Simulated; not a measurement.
# Relaxation around a Ta vacancy in LiTaO₃

A Ta vacancy in LiTaO₃, a crystal with space group R3c: charge state −3, in a supercell of 79 atoms. The atoms were relaxed with PBEsol.

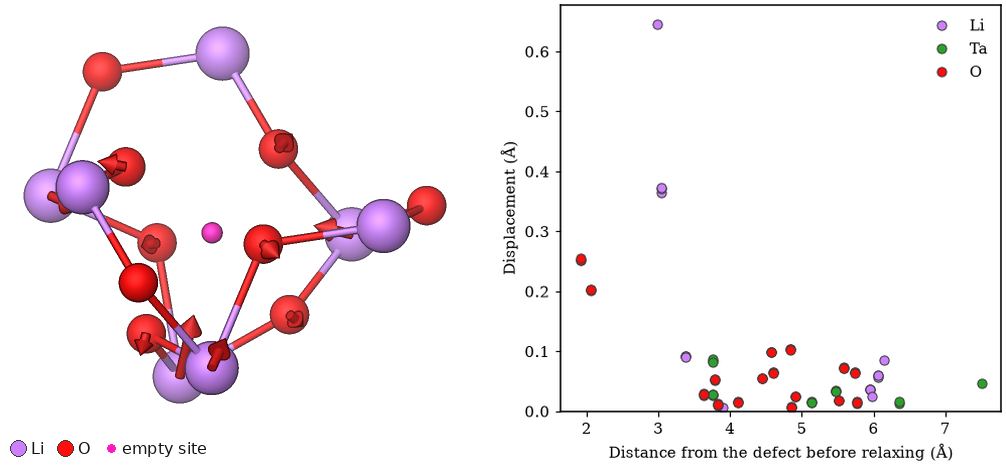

Left: the surroundings of the defect before relaxing, with arrows 2 times as long as the displacements. Right: how far each atom moves.

The nearest neighbours of the empty site are six O. Their distance from it grows from 1.99 to 2.20 Å on average. One Li from farther out comes as near as that, 2.34 Å away. The largest displacement is 0.65 Å; beyond 5.1 Å, half the shortest distance between a defect and its periodic image, no atom moves by more than 0.09 Å.

Measured cost: 4.4 min on 4 threads of Arm Neoverse V2, shared host (relaxation of atoms, PBEsol, Li16Ta15O48, 79 atoms, charge -3, k-mesh 1×1×1, cutoff 420 eV).
